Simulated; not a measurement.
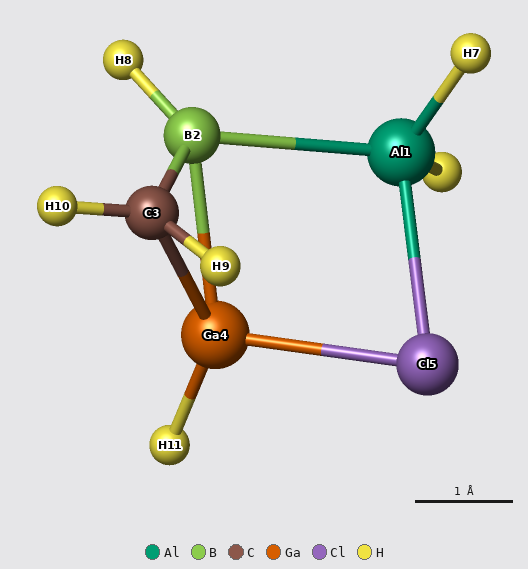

The structure as given in the input (ball-and-stick view, seen at a tilt; atoms are numbered from 1 in the order of the input). Sticks mark near contacts.

**Molecular dynamics of CH6AlBClGa (part 1 of 3)**

The run: molecular dynamics of CH6AlBClGa. Method and program: UKS BLYP/6-31G*.

The geometry comes from this level: PBE0-D4/def2-TZVP. Figures and captions count atoms from 1; the log counts them from 0 in places.

## Log
```
Functional definition: BLYP
  name "BLYP"
  cite "Becke, Phys. Rev. A 38, 3098 (1988) doi:10.1103/PhysRevA.38.3098"
  cite "Lee, Yang & Parr, Phys. Rev. B 37, 785 (1988) doi:10.1103/PhysRevB.37.785"
  parameter beta = 0.0042
  parameter a = 0.04918
  parameter b = 0.132
  parameter c = 0.2533
  parameter d = 0.349
  exchange = b88_x(beta = beta)
  correlation = lyp_c(a = a, b = b, c = c, d = d)
1399 factors; their error is unknown
mean field evaluation 1: about -73291.7352 eV, gradient 4.5e1 eV
mean field evaluation 2: about -73253.3677 eV, gradient 9.0e1 eV
mean field evaluation 4: about -73300.2698 eV, gradient 1.0e1 eV
mean field evaluation 8: about -73301.1570 eV, gradient 3.0e-1 eV
mean field evaluation 16: about -73301.1049 eV, gradient 2.6e-4 eV
mean field -73301.10490282 eV, -2693.7659199051 hartree, gradient 2.0e-5 eV, S^2 0.000000; 0 other end points of the search recorded, 0 dependent functions left out
the calculation of the forces begins
reference -73301.10532826 eV, -2693.7659355400 hartree; 39, 39 occupied and 76, 76 virtual orbitals, 1399 factors
md step     0: t =     0.00 fs  T =  1500.0 K  F+E_penalty+E_count = -73301.10490282 eV  E_kin = 1.745010 eV  conserved = -73299.35989283 eV  (34 SCF iters)
these checks for a lower state are left out or cut short: starts, cluster_reference, orbital_swaps, neighbouring_geometries, increment
1399 factors; their error is unknown
mean field -73301.00014493 eV, -2693.7620701237 hartree, gradient 8.4e-6 eV, S^2 0.000000; 0 other end points of the search recorded, 0 dependent functions left out
the calculation of the forces begins
reference -73301.00056936 eV, -2693.7620857213 hartree; 39, 39 occupied and 76, 76 virtual orbitals, 1399 factors
md step     1: t =     1.00 fs  T =  1411.9 K  F+E_penalty+E_count = -73301.00014493 eV  E_kin = 1.642491 eV  conserved = -73299.35765442 eV  (35 SCF iters)
[... from here on the SCF iterations and repeated set-up lines of each step are left out, up to the last step ...]
md step     2: t =     2.00 fs  T =  1227.8 K  F+E_penalty+E_count = -73300.77728618 eV  E_kin = 1.428390 eV  conserved = -73299.34889587 eV  (34 SCF iters)
md step     3: t =     3.00 fs  T =  1059.2 K  F+E_penalty+E_count = -73300.57390560 eV  E_kin = 1.232154 eV  conserved = -73299.34175113 eV  (35 SCF iters)
md step     4: t =     4.00 fs  T =   989.8 K  F+E_penalty+E_count = -73300.49569570 eV  E_kin = 1.151434 eV  conserved = -73299.34426192 eV  (35 SCF iters)
md step     5: t =     5.00 fs  T =   993.9 K  F+E_penalty+E_count = -73300.50803667 eV  E_kin = 1.156228 eV  conserved = -73299.35180900 eV  (36 SCF iters)
md step     6: t =     6.00 fs  T =   984.7 K  F+E_penalty+E_count = -73300.50001711 eV  E_kin = 1.145501 eV  conserved = -73299.35451594 eV  (34 SCF iters)
md step     7: t =     7.00 fs  T =   918.7 K  F+E_penalty+E_count = -73300.42051332 eV  E_kin = 1.068722 eV  conserved = -73299.35179085 eV  (34 SCF iters)
md step     8: t =     8.00 fs  T =   815.3 K  F+E_penalty+E_count = -73300.29688074 eV  E_kin = 0.948462 eV  conserved = -73299.34841836 eV  (37 SCF iters)
md step     9: t =     9.00 fs  T =   708.6 K  F+E_penalty+E_count = -73300.17151685 eV  E_kin = 0.824296 eV  conserved = -73299.34722081 eV  (37 SCF iters)
md step    10: t =    10.00 fs  T =   611.6 K  F+E_penalty+E_count = -73300.05924737 eV  E_kin = 0.711549 eV  conserved = -73299.34769808 eV  (37 SCF iters)
md step    11: t =    11.00 fs  T =   521.7 K  F+E_penalty+E_count = -73299.95407755 eV  E_kin = 0.606949 eV  conserved = -73299.34712879 eV  (36 SCF iters)
md step    12: t =    12.00 fs  T =   450.2 K  F+E_penalty+E_count = -73299.86775840 eV  E_kin = 0.523746 eV  conserved = -73299.34401237 eV  (38 SCF iters)
md step    13: t =    13.00 fs  T =   433.4 K  F+E_penalty+E_count = -73299.84619442 eV  E_kin = 0.504167 eV  conserved = -73299.34202783 eV  (37 SCF iters)
md step    14: t =    14.00 fs  T =   491.4 K  F+E_penalty+E_count = -73299.91641228 eV  E_kin = 0.571671 eV  conserved = -73299.34474095 eV  (37 SCF iters)
md step    15: t =    15.00 fs  T =   594.5 K  F+E_penalty+E_count = -73300.04021534 eV  E_kin = 0.691634 eV  conserved = -73299.34858115 eV  (38 SCF iters)
md step    16: t =    16.00 fs  T =   697.5 K  F+E_penalty+E_count = -73300.16135520 eV  E_kin = 0.811453 eV  conserved = -73299.34990188 eV  (37 SCF iters)
md step    17: t =    17.00 fs  T =   780.5 K  F+E_penalty+E_count = -73300.25814521 eV  E_kin = 0.908041 eV  conserved = -73299.35010418 eV  (38 SCF iters)
md step    18: t =    18.00 fs  T =   839.5 K  F+E_penalty+E_count = -73300.32819248 eV  E_kin = 0.976617 eV  conserved = -73299.35157538 eV  (38 SCF iters)
md step    19: t =    19.00 fs  T =   859.9 K  F+E_penalty+E_count = -73300.35469927 eV  E_kin = 1.000391 eV  conserved = -73299.35430866 eV  (36 SCF iters)
md step    20: t =    20.00 fs  T =   817.7 K  F+E_penalty+E_count = -73300.30666310 eV  E_kin = 0.951302 eV  conserved = -73299.35536061 eV  (35 SCF iters)
md step    21: t =    21.00 fs  T =   713.8 K  F+E_penalty+E_count = -73300.18157394 eV  E_kin = 0.830354 eV  conserved = -73299.35122023 eV  (36 SCF iters)
md step    22: t =    22.00 fs  T =   606.6 K  F+E_penalty+E_count = -73300.04988240 eV  E_kin = 0.705718 eV  conserved = -73299.34416484 eV  (36 SCF iters)
md step    23: t =    23.00 fs  T =   580.4 K  F+E_penalty+E_count = -73300.01709714 eV  E_kin = 0.675235 eV  conserved = -73299.34186199 eV  (35 SCF iters)
md step    24: t =    24.00 fs  T =   664.3 K  F+E_penalty+E_count = -73300.11882135 eV  E_kin = 0.772814 eV  conserved = -73299.34600706 eV  (35 SCF iters)
md step    25: t =    25.00 fs  T =   807.4 K  F+E_penalty+E_count = -73300.29130238 eV  E_kin = 0.939241 eV  conserved = -73299.35206090 eV  (36 SCF iters)
md step    26: t =    26.00 fs  T =   927.8 K  F+E_penalty+E_count = -73300.43455066 eV  E_kin = 1.079339 eV  conserved = -73299.35521121 eV  (35 SCF iters)
md step    27: t =    27.00 fs  T =   975.5 K  F+E_penalty+E_count = -73300.48865963 eV  E_kin = 1.134870 eV  conserved = -73299.35379001 eV  (34 SCF iters)
md step    28: t =    28.00 fs  T =   957.4 K  F+E_penalty+E_count = -73300.46392883 eV  E_kin = 1.113817 eV  conserved = -73299.35011217 eV  (36 SCF iters)
md step    29: t =    29.00 fs  T =   914.2 K  F+E_penalty+E_count = -73300.41056679 eV  E_kin = 1.063549 eV  conserved = -73299.34701818 eV  (36 SCF iters)
md step    30: t =    30.00 fs  T =   884.3 K  F+E_penalty+E_count = -73300.37456472 eV  E_kin = 1.028787 eV  conserved = -73299.34577776 eV  (36 SCF iters)
md step    31: t =    31.00 fs  T =   884.0 K  F+E_penalty+E_count = -73300.37469205 eV  E_kin = 1.028336 eV  conserved = -73299.34635599 eV  (34 SCF iters)
md step    32: t =    32.00 fs  T =   905.6 K  F+E_penalty+E_count = -73300.40131883 eV  E_kin = 1.053521 eV  conserved = -73299.34779792 eV  (35 SCF iters)
md step    33: t =    33.00 fs  T =   931.3 K  F+E_penalty+E_count = -73300.43177135 eV  E_kin = 1.083411 eV  conserved = -73299.34836081 eV  (35 SCF iters)
md step    34: t =    34.00 fs  T =   954.1 K  F+E_penalty+E_count = -73300.45700590 eV  E_kin = 1.109973 eV  conserved = -73299.34703318 eV  (34 SCF iters)
md step    35: t =    35.00 fs  T =   987.4 K  F+E_penalty+E_count = -73300.49461583 eV  E_kin = 1.148625 eV  conserved = -73299.34599073 eV  (35 SCF iters)
md step    36: t =    36.00 fs  T =  1039.0 K  F+E_penalty+E_count = -73300.55715494 eV  E_kin = 1.208698 eV  conserved = -73299.34845651 eV  (34 SCF iters)
md step    37: t =    37.00 fs  T =  1079.4 K  F+E_penalty+E_count = -73300.60903584 eV  E_kin = 1.255729 eV  conserved = -73299.35330635 eV  (34 SCF iters)
md step    38: t =    38.00 fs  T =  1054.6 K  F+E_penalty+E_count = -73300.58322636 eV  E_kin = 1.226911 eV  conserved = -73299.35631579 eV  (33 SCF iters)
md step    39: t =    39.00 fs  T =   935.3 K  F+E_penalty+E_count = -73300.44275297 eV  E_kin = 1.088042 eV  conserved = -73299.35471109 eV  (33 SCF iters)
md step    40: t =    40.00 fs  T =   753.1 K  F+E_penalty+E_count = -73300.22395368 eV  E_kin = 0.876114 eV  conserved = -73299.34783950 eV  (34 SCF iters)
md step    41: t =    41.00 fs  T =   601.1 K  F+E_penalty+E_count = -73300.03932331 eV  E_kin = 0.699313 eV  conserved = -73299.34001025 eV  (35 SCF iters)
md step    42: t =    42.00 fs  T =   570.5 K  F+E_penalty+E_count = -73300.00419520 eV  E_kin = 0.663704 eV  conserved = -73299.34049154 eV  (35 SCF iters)
md step    43: t =    43.00 fs  T =   654.2 K  F+E_penalty+E_count = -73300.11049138 eV  E_kin = 0.761024 eV  conserved = -73299.34946764 eV  (35 SCF iters)
md step    44: t =    44.00 fs  T =   749.5 K  F+E_penalty+E_count = -73300.22802593 eV  E_kin = 0.871884 eV  conserved = -73299.35614150 eV  (36 SCF iters)
md step    45: t =    45.00 fs  T =   771.4 K  F+E_penalty+E_count = -73300.25244442 eV  E_kin = 0.897428 eV  conserved = -73299.35501665 eV  (35 SCF iters)
md step    46: t =    46.00 fs  T =   721.4 K  F+E_penalty+E_count = -73300.18950325 eV  E_kin = 0.839217 eV  conserved = -73299.35028623 eV  (35 SCF iters)
md step    47: t =    47.00 fs  T =   646.4 K  F+E_penalty+E_count = -73300.10036444 eV  E_kin = 0.751959 eV  conserved = -73299.34840552 eV  (35 SCF iters)
md step    48: t =    48.00 fs  T =   567.7 K  F+E_penalty+E_count = -73300.01019550 eV  E_kin = 0.660408 eV  conserved = -73299.34978786 eV  (36 SCF iters)
md step    49: t =    49.00 fs  T =   473.1 K  F+E_penalty+E_count = -73299.90010810 eV  E_kin = 0.550329 eV  conserved = -73299.34977900 eV  (34 SCF iters)
these checks for a lower state are left out or cut short: starts, cluster_reference, orbital_swaps, neighbouring_geometries, increment
1399 factors; their error is unknown
mean field -73299.77015371 eV, -2693.7168687800 hartree, gradient 8.4e-6 eV, S^2 0.000000; 0 other end points of the search recorded, 0 dependent functions left out
the calculation of the forces begins
reference -73299.77057838 eV, -2693.7168843863 hartree; 39, 39 occupied and 76, 76 virtual orbitals, 1399 factors
1399 factors; their error is unknown
mean field evaluation 416: about -73215.6362 eV, gradient 1.0e2 eV
mean field -73299.77015371 eV, -2693.7168687800 hartree, gradient 8.6e-6 eV, S^2 0.000000; 1 other end points of the search recorded, 0 dependent functions left out
the calculation of the forces begins
reference -73299.77057838 eV, -2693.7168843863 hartree; 39, 39 occupied and 76, 76 virtual orbitals, 1399 factors
md step    50: t =    50.00 fs  T =   363.9 K  F+E_penalty+E_count = -73299.77015371 eV  E_kin = 0.423350 eV  conserved = -73299.34680396 eV  (35 SCF iters)
```

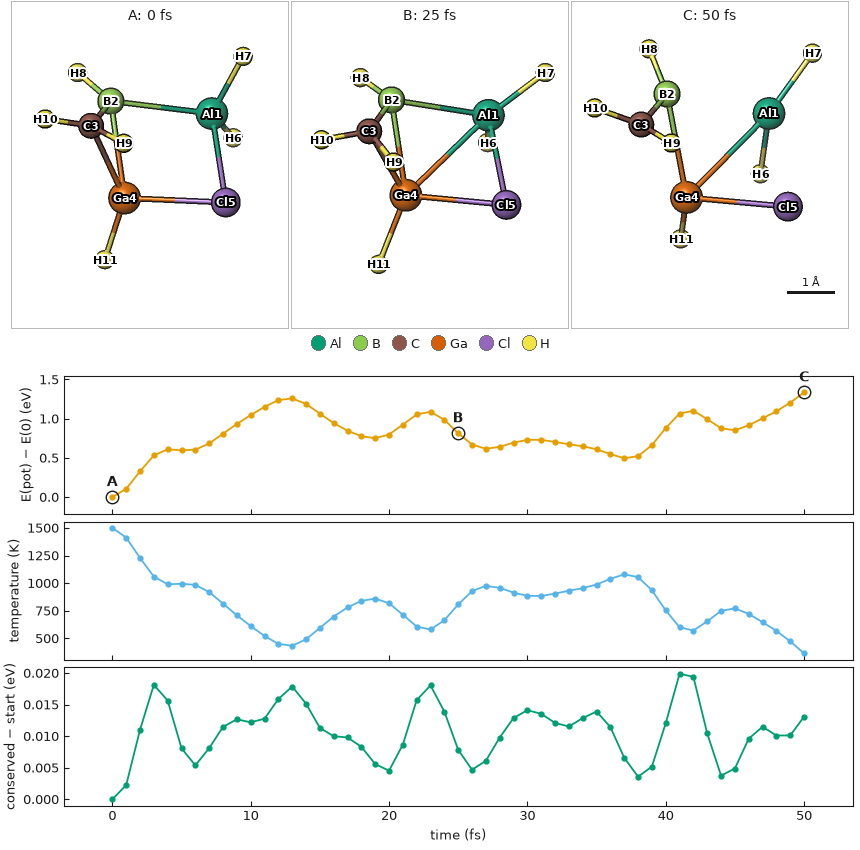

Frames of the molecular dynamics (ball-and-stick, seen at a tilt) above the curves, on which the letters mark them. The trajectory kept here has 51 frames over 50 fs. The temperature starts at 1500 K, ranges from 364 to 1500 K and averages 812 K over the second half. The potential energy ends 1.335 eV above its first value. The conserved quantity stays within 0.02 eV. After an unweighted best fit of the last frame on the first, the root-mean-square displacement is 0.57 Å, and H11 has moved furthest (1.00 Å).

```
Total energy: -73299.77057838 eV, -2693.7168843863 hartree
Atom 0 at    -1.272563     1.287743     0.203944 Å, force    -0.345372    -1.195977    -1.049255 eV/Å
Atom 1 at     0.263965    -0.531395     1.133501 Å, force    -2.100304     1.500996    -0.136548 eV/Å
Atom 2 at     1.519723    -1.024970     0.629331 Å, force     2.073403    -0.439638    -0.206564 eV/Å
Atom 3 at    -0.098824    -0.699817    -1.141828 Å, force     0.898792     0.649156     1.689134 eV/Å
Atom 4 at     0.548121     1.524352    -1.835797 Å, force    -0.254734    -0.320542     0.276154 eV/Å
Atom 5 at    -2.518646     0.590265    -1.030888 Å, force     1.050665     0.949901     1.415140 eV/Å
Atom 6 at    -1.483629     2.485272     1.255239 Å, force     0.056848    -0.096460    -0.294937 eV/Å
Atom 7 at    -0.273853    -0.774639     2.166852 Å, force    -0.379146    -0.500475     0.072307 eV/Å
Atom 8 at     2.236368    -0.355865     0.096606 Å, force    -0.403724    -0.529259    -0.212332 eV/Å
Atom 9 at     2.050158    -1.845450     1.214555 Å, force    -0.371786     0.594048    -0.867068 eV/Å
Atom 10 at    -1.236466    -1.223128    -1.993395 Å, force    -0.224643    -0.611751    -0.686030 eV/Å
Dipole moment:     0.141096    -0.355456     0.144013 e Å
```

## Trajectory as extended XYZ (Å, eV, eV/Å), 41 of the 51 frames kept, from step=0 to step=50
```
11
Properties=species:S:1:pos:R:3:forces:R:3 step=0 time_fs=0.0 energy=-73301.10490 temperature=1500.0
Al   -1.0674    1.3730    0.1924   -0.2218   0.0465   0.2363
B    -0.1003   -0.5428    0.9711   -0.3735   0.1257   0.2889
C     1.2905   -0.8411    0.5513    0.3794   0.0265   0.1875
Ga    0.0083   -0.7366   -1.1343   -0.2361  -0.5708  -0.2719
Cl    0.3488    1.4613   -1.7505    0.2489   0.5847  -0.4556
H    -2.5280    1.4358   -0.4211   -0.1274   0.0301  -0.0237
H    -0.5116    2.4388    1.2294    0.0452   0.1208   0.0910
H    -0.7175   -1.2141    1.7450   -0.0803  -0.0885   0.0817
H     1.9192   -0.1208    0.0128    0.2333   0.1323  -0.0385
H     1.8733   -1.6789    0.9277    0.2150  -0.2838   0.1130
H    -0.5153   -1.5746   -2.3237   -0.0827  -0.1236  -0.2086
11
Properties=species:S:1:pos:R:3:forces:R:3 step=1 time_fs=1.0 energy=-73301.00014 temperature=1411.9
Al   -1.0735    1.3667    0.1912    0.8963   0.0470   0.6102
B    -0.1073   -0.5296    0.9661    0.2060  -0.2310   0.3423
C     1.2969   -0.8502    0.5274   -0.8485   0.4919   0.5780
Ga    0.0059   -0.7334   -1.1283   -0.1910  -0.7628  -0.6948
Cl    0.3542    1.4610   -1.7509    0.2047   0.5574  -0.4419
H    -2.4578    1.3875   -0.3929   -1.3284   0.0823  -0.5244
H    -0.5100    2.4536    1.1899    0.0677   0.1774   0.1874
H    -0.7100   -1.2290    1.7368   -0.0434   0.0252  -0.0044
H     1.9320   -0.1312    0.0362    0.5305   0.5802  -0.4316
H     1.8649   -1.6646    0.9116    0.5765  -0.9997   0.4005
H    -0.4601   -1.6040   -2.3411   -0.0704   0.0320  -0.0213
11
Properties=species:S:1:pos:R:3:forces:R:3 step=2 time_fs=2.0 energy=-73300.77729 temperature=1227.8
Al   -1.0793    1.3606    0.1903    2.1498   0.1436   1.0661
B    -0.1140   -0.5167    0.9614    0.7042  -0.5910   0.4230
C     1.3026   -0.8590    0.5040   -1.5989   0.8323   0.9151
Ga    0.0035   -0.7304   -1.1225   -0.1311  -0.9617  -1.1394
Cl    0.3595    1.4609   -1.7515    0.1551   0.5315  -0.4281
H    -2.4003    1.3399   -0.3697   -2.6478   0.0697  -1.0790
H    -0.5078    2.4702    1.1523    0.0698   0.2084   0.2510
H    -0.7028   -1.2437    1.7286   -0.0062   0.1481  -0.0932
H     1.9499   -0.1359    0.0555    0.6541   0.8096  -0.6456
H     1.8620   -1.6599    0.8993    0.7231  -1.3895   0.5524
H    -0.4056   -1.6332   -2.3587   -0.0721   0.1990   0.1777
11
Properties=species:S:1:pos:R:3:forces:R:3 step=4 time_fs=4.0 energy=-73300.49570 temperature=989.8
Al   -1.0882    1.3484    0.1898    3.0000   0.5427   1.3440
B    -0.1253   -0.4927    0.9532    1.4801  -1.1972   0.5919
C     1.3102   -0.8744    0.4598   -1.0433   0.9472   1.6970
Ga   -0.0014   -0.7247   -1.1113    0.0197  -1.2940  -1.9882
Cl    0.3704    1.4611   -1.7529    0.0474   0.4868  -0.4011
H    -2.3702    1.2461   -0.3579   -3.5424  -0.0625  -1.4548
H    -0.5016    2.5093    1.0844   -0.0036   0.1702   0.2711
H    -0.6885   -1.2678    1.7087    0.0189   0.3390  -0.2015
H     2.0028   -0.1235    0.0755    0.0796   0.2613  -0.4769
H     1.8751   -1.6890    0.8896    0.0833  -0.6772   0.1165
H    -0.2989   -1.6842   -2.3870   -0.1396   0.4837   0.5020
```

Run time: the run behind this (11 atoms in its input) needed 2 min of wall time on 4 threads of Arm Neoverse V2. The command was `dft run in.yaml --threads 4 --pin off --events-out ev --progress --plain --max-ram 10444MiB`. The host was shared, and the program was a development build.
